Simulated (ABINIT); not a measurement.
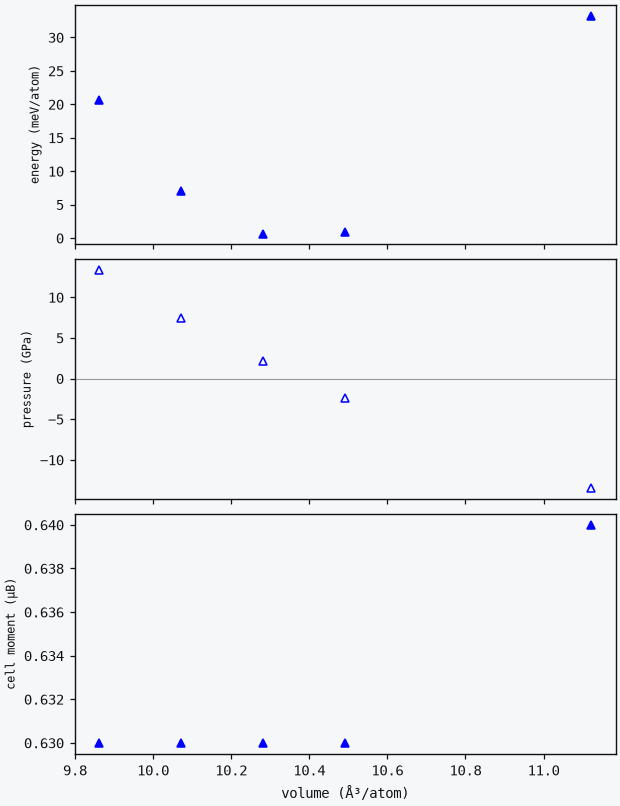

The plot gives the computed energy, pressure and cell moment against volume for Ni, space group Fm-3m (No. 225).

Cell as given: a = 2.457 Å, b = 2.457 Å, c = 2.457 Å, α = 60.00°, β = 60.00°, γ = 60.00°; 1 atom.

Computed with ABINIT 10.8.3: plane-wave DFT, collinear spins; energies at scaled volumes of the given cell, shape and fractions fixed, counted from the fit's minimum, third-order Birch-Murnaghan fit. Level: PBEsol, collinear spin.

k mesh 13×13×13; occupations Fermi–Dirac; smearing width 0.05 eV; potentials PseudoDojo NC SR PBEsol v0.4.1 standard; wave cutoff 1333 eV.

The points at volume 10.70 Å³/atom and 10.91 Å³/atom are left out of the plot. What values does the calculation give there?

```csv
volume (Å³/atom),energy (meV/atom),pressure (GPa),cell moment (μB)
10.70,6.75,-6.57,0.63
10.91,17.75,-10.23,0.63
```

Keep in mind: pressures at fixed basis lie under the slope of the energies.

Time and hardware: the PBEsol equation of state behind this took 2 min on 4 MPI ranks of Arm Neoverse V2. The command was `mpirun --bind-to none -np 4 abinit run.abi > log 2>&1`. The host was shared with other jobs, which can slow a run.
